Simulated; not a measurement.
# CaLa2S4 (I-42d): the host for defect calculations, part 3 of 3

Before any defect goes in: CaLa2S4 (I-42d) at rest, and how it screens a charge.

Plane-wave PAW DFT, PBEsol; relaxation of the host's cell and atoms; PAW set soft_1 (the session's first sound run).

So far. Step 3 (Dielectric tensors of the host): The principal values of the electronic dielectric tensor are 7.84, 7.84 and 7.91. The principal values of the static dielectric tensor are 19.33, 19.33 and 21.07.

**7. Defect free supercell relaxed from displaced atoms**

This step: plane-wave PAW DFT, PBEsol; relaxation of the defect-free supercell from random displacements, a test of the host's stability; PAW set soft_1.

The input, pristine.rattled/input.yaml:

```yaml
crystal:
  lattice:
    - [8.5472012447, 0.0, 0.0]
    - [0.0, 8.5472012447, 0.0]
    - [0.0, 0.0, 8.5931235187]
  atoms:
    - { symbol: Ca, position: [0.0, 0.0, 0.0] }
    - { symbol: Ca, position: [0.5, 0.5, 0.5] }
    - { symbol: Ca, position: [0.0, 0.5, 0.25] }
    - { symbol: Ca, position: [0.5, 0.0, 0.75] }
    - { symbol: La, position: [0.3705702412, 0.75, 0.125] }
    - { symbol: La, position: [0.8705702412, 0.25, 0.625] }
    - { symbol: La, position: [0.25, 0.1294297588, 0.375] }
    - { symbol: La, position: [0.75, 0.6294297588, 0.875] }
    - { symbol: La, position: [0.1294297588, 0.75, 0.625] }
    - { symbol: La, position: [0.6294297588, 0.25, 0.125] }
    - { symbol: La, position: [0.25, 0.3705702412, 0.875] }
    - { symbol: La, position: [0.75, 0.8705702412, 0.375] }
    - { symbol: S, position: [0.0746326407, 0.8225486911, 0.3005567592] }
    - { symbol: S, position: [0.5746326407, 0.3225486911, 0.8005567592] }
    - { symbol: S, position: [0.3225486911, 0.0746326407, 0.0505567592] }
    - { symbol: S, position: [0.8225486911, 0.5746326407, 0.5505567592] }
    - { symbol: S, position: [0.3225486911, 0.4253673593, 0.1994432408] }
    - { symbol: S, position: [0.8225486911, 0.9253673593, 0.6994432408] }
    - { symbol: S, position: [0.1774513089, 0.4253673593, 0.5505567592] }
    - { symbol: S, position: [0.6774513089, 0.9253673593, 0.0505567592] }
    - { symbol: S, position: [0.4253673593, 0.8225486911, 0.4494432408] }
    - { symbol: S, position: [0.9253673593, 0.3225486911, 0.9494432408] }
    - { symbol: S, position: [0.0746326407, 0.6774513089, 0.9494432408] }
    - { symbol: S, position: [0.5746326407, 0.1774513089, 0.4494432408] }
    - { symbol: S, position: [0.1774513089, 0.0746326407, 0.6994432408] }
    - { symbol: S, position: [0.6774513089, 0.5746326407, 0.1994432408] }
    - { symbol: S, position: [0.4253673593, 0.6774513089, 0.8005567592] }
    - { symbol: S, position: [0.9253673593, 0.1774513089, 0.3005567592] }
basis:
  ecutwfc: 420
  xc_grid: 2
hamiltonian:
  xc: pbesol
  pseudopotentials: { kind: paw, paw: { folder: soft_1 }, xc_functional: pbe }
kpoints:
  mp_grid: { grid: [2, 2, 2], shift: [0.5, 0.5, 0.5] }
scf:
  occupations: { method: fermi_dirac, width: 0.01 }
  max_iter: 80
output:
  forces: true
relax:
  f_tol: 0.01
  max_steps: 120
  random_displacement: { amplitude: 0.08, seed: 8768 }
checkpoint:
  write: "../pristine.rattled.run"
  compress: false
  write_wavefunctions: false
  write_every: 100000
```

Launch:

```bash
> dft run input.yaml --threads 4 --pin off --max-ram 15073MiB --backend cpu --events-out ev --progress --plain --runs-dir out
```

Numbers of over 12 decimals in the logs are rounded to 6 here.

Log:

```text
[...]
Crystal: 28 atoms, lattice volume = 627.768 Å³
Basis set: ecut = 420 eV, 12245 PW (Γ), exchange–correlation on 120×120×120 points (8 copies of the dense FFT grid, shifted against one another)
Bands: 140, of which v1, the nominal top of the filled ones, is band 112 counted from 1 (111 counted from 0)
Symmetry: 1 space group operations
k-points: 4 of 8 (time reversal used)
[...]
SCF iter   1: F=—  HF=-70689.996995 eV  |F-HF|=—  |Δ(HF+E_count)|=         —  Δρ=3.21e-2  dr2=1.04e1  ethr=3.10e-3  ⟨swp⟩=9.8  Hψ=2664  notcnv=0
[...]
SCF iter   8: F=-70687.146487 eV  HF=-70687.146487 eV  |F-HF|=1.88e-7  |Δ(HF+E_count)|=   1.28e-8  Δρ=5.26e-6  dr2=3.20e-7  ethr=1.12e-9  ⟨swp⟩=5.0  Hψ=1891  notcnv=0
SCF 1 converged in 8 iterations: F = -70687.146487 eV  dr2 = 3.20e-7
[...]
relax step   1: F+E_penalty+E_count = -70687.14648669 eV  Δ(F+E_penalty+E_count) = +0.000e0 eV  max|allowed force component| = 8.702e-1 eV/Å  Δτ_max = 0.0000 Å  (8 SCF iters, dr2 threshold 2.50e-6 eV, accepted)
[...]
relax step   2: F+E_penalty+E_count = -70687.19205795 eV  Δ(F+E_penalty+E_count) = -4.557e-2 eV  max|allowed force component| = 1.128e0 eV/Å  Δτ_max = 0.1949 Å  (5 SCF iters, dr2 threshold 4.73e-5 eV, accepted)
relax step   3: F+E_penalty+E_count = -70687.69818223 eV  Δ(F+E_penalty+E_count) = -5.061e-1 eV  max|allowed force component| = 2.676e-2 eV/Å  Δτ_max = 0.1141 Å  (5 SCF iters, dr2 threshold 7.95e-5 eV, accepted)
relax step   4: F+E_penalty+E_count = -70687.69818452 eV  Δ(F+E_penalty+E_count) = -2.285e-6 eV  max|allowed force component| = 2.669e-2 eV/Å  Δτ_max = 0.0000 Å  (4 SCF iters, accepted)
SCF iter   1: F=—  HF=-70687.699175 eV  |F-HF|=—  |Δ(HF+E_count)|=         —  Δρ=2.20e-4  dr2=6.90e-4  ethr=3.34e-6  ⟨swp⟩=3.0  Hψ=1085  notcnv=0  defer=76
[...]
SCF iter   5: F=-70687.698685 eV  HF=-70687.698685 eV  |F-HF|=3.89e-9  |Δ(HF+E_count)|=   2.15e-8  Δρ=2.03e-6  dr2=1.90e-8  ethr=4.46e-11  ⟨swp⟩=5.0  Hψ=2096  notcnv=0
SCF 5 converged in 5 iterations: F = -70687.698685 eV  dr2 = 1.90e-8
relax step   5: F+E_penalty+E_count = -70687.69868488 eV  Δ(F+E_penalty+E_count) = -5.004e-4 eV  max|allowed force component| = 1.670e-3 eV/Å  Δτ_max = 0.0073 Å  (5 SCF iters, accepted)
SCF converged after 5 iterations
Free energy (F): -70687.698685 eV
[...]
Internal energy: -70687.698685 eV  (E = F + TS)
E sigma→0 (E₀):  -70687.698685 eV
Fermi energy:    9.906680 eV
[...]
--- Forces (eV/Å), atoms counted from 1 ---
  atom   1  Ca     0.00031746     0.00002672     0.00167138
  atom   2  Ca    -0.00076971    -0.00020370     0.00041682
  atom   3  Ca     0.00029314     0.00006934    -0.00023840
  atom   4  Ca    -0.00060973    -0.00047767    -0.00001943
  atom   5  La    -0.00099552     0.00015050     0.00042421
  atom   6  La     0.00111269     0.00062307     0.00059923
  atom   7  La     0.00049507     0.00061708    -0.00039725
  atom   8  La    -0.00029003     0.00041137     0.00012226
  atom   9  La     0.00015778    -0.00022116     0.00043851
  atom  10  La    -0.00023561    -0.00051387     0.00006568
  atom  11  La     0.00010690    -0.00077934    -0.00031395
  atom  12  La    -0.00056351     0.00004218     0.00001091
  atom  13  S      0.00025166    -0.00072190     0.00008913
  atom  14  S     -0.00008890    -0.00112594     0.00053456
  atom  15  S      0.00002289     0.00010766     0.00043186
  atom  16  S     -0.00052105    -0.00032670    -0.00040924
  atom  17  S     -0.00045278     0.00005242     0.00023543
  atom  18  S     -0.00147001    -0.00005893     0.00036165
  atom  19  S      0.00010892     0.00016135    -0.00020107
  atom  20  S      0.00062278     0.00011715    -0.00024745
  atom  21  S     -0.00031844    -0.00077653    -0.00089565
  atom  22  S      0.00012839    -0.00021242    -0.00061762
  atom  23  S      0.00091843     0.00067345    -0.00068400
  atom  24  S      0.00020159     0.00112819    -0.00016917
  atom  25  S      0.00017466    -0.00028091     0.00020688
  atom  26  S      0.00117349     0.00017801    -0.00030473
  atom  27  S      0.00026256     0.00064466    -0.00043490
  atom  28  S      0.00000111     0.00069061    -0.00063449
  max |Σ_I F_I| component: 4.12e-5 eV/Å
--- Relaxed structure (5 steps of the walk, 5 accepted, 0 SCFs on fresh bases) ---
  F+E_penalty+E_count = -70687.69868488 eV   max|allowed force component| = 1.670e-3 eV/Å
  atoms:
    - { symbol: Ca, position: [0.000131, 0.000206, -0.000117] }
    - { symbol: Ca, position: [0.500160, 0.500213, 0.499954] }
    - { symbol: Ca, position: [0.000133, 0.500207, 0.249995] }
    - { symbol: Ca, position: [0.500160, 0.000224, 0.749975] }
    - { symbol: La, position: [0.370759, 0.750215, 0.124979] }
    - { symbol: La, position: [0.870721, 0.250209, 0.624961] }
    - { symbol: La, position: [0.250125, 0.129592, 0.374971] }
    - { symbol: La, position: [0.750141, 0.629592, 0.874977] }
    - { symbol: La, position: [0.129550, 0.750209, 0.624971] }
    - { symbol: La, position: [0.629528, 0.250211, 0.124971] }
    - { symbol: La, position: [0.250127, 0.370834, 0.874979] }
    - { symbol: La, position: [0.750161, 0.870818, 0.374969] }
    - { symbol: S, position: [0.074944, 0.822848, 0.300478] }
    - { symbol: S, position: [0.574931, 0.322872, 0.800463] }
    - { symbol: S, position: [0.322760, 0.075003, 0.050459] }
    - { symbol: S, position: [0.822786, 0.575017, 0.550487] }
    - { symbol: S, position: [0.322773, 0.425412, 0.199467] }
    - { symbol: S, position: [0.822810, 0.925413, 0.699466] }
    - { symbol: S, position: [0.177515, 0.425414, 0.550476] }
    - { symbol: S, position: [0.677502, 0.925411, 0.050477] }
    - { symbol: S, position: [0.425365, 0.822853, 0.449498] }
    - { symbol: S, position: [0.925329, 0.322835, 0.949480] }
    - { symbol: S, position: [0.074914, 0.677563, 0.949487] }
    - { symbol: S, position: [0.574927, 0.177554, 0.449469] }
    - { symbol: S, position: [0.177513, 0.075016, 0.699463] }
    - { symbol: S, position: [0.677486, 0.575000, 0.199486] }
    - { symbol: S, position: [0.425337, 0.677578, 0.800499] }
    - { symbol: S, position: [0.925334, 0.177568, 0.300491] }
```

Run time: 20 s. Hardware: 4 threads of Intel Xeon 6975P-C (Granite Rapids), shared host; peak memory 1.9 GiB; 78 s of CPU time.

Step by step:

```tsv
step	energy less that of the first step (eV)	largest force component (eV/Å)
1	0.0000	0.8702
2	-0.0456	1.1276
3	-0.5517	0.0268
4	-0.5517	0.0267
5	-0.5522	0.0017
```

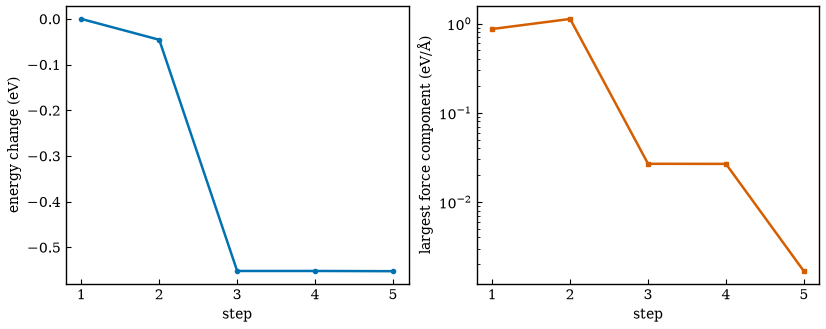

Energy and largest force along the relaxation.

The relaxation ends 20 meV an atom lower than the displaced start, with a largest force component of 0.0017 eV/Å.

**8. Results**

```json
{
 "primitive cell vectors, lengths": "7.415, 7.415, 7.415 Å",
 "electronic dielectric constant": "principal values (7.84, 7.84, 7.91)",
 "static dielectric constant": "principal values (19.33, 19.33, 21.07)",
 "gap on the k-mesh of the response run (PBEsol)": "1.93 eV",
 "supercell relaxed in its symmetry less the displaced and relaxed one": "0.000 eV",
 "energy an atom at the zone centre alone less that on the dense mesh": "0.127 eV"
}
```

Step 7: The energy fell by 0.552 eV from the randomly displaced start; the atoms end within 0.005 Å of the sites as typed, once the mean shift is taken out. The displaced cell ends within 0.01 eV of the symmetric one relaxed in its symmetry, so no lower structure shows in this supercell. The k-mesh can miss the band edges, so this gap is an upper bound at this level. All at zero temperature.

[Logs are printed without paths, hosts, clocks, repeated set-up lines and the standing remarks that a program may print on its own settings, such as how far it seeks lower states.]

[Hosts, paths, dates, database ids (printed as entryN), source tags and the programs' standing remarks are cut or masked in the printed files.]

[Runs of the host that timed out are not shown.]

[For some hosts the program warned that the k-mesh of the response run may be too coarse for force constants and the static dielectric constant; such warnings are not always shown.]
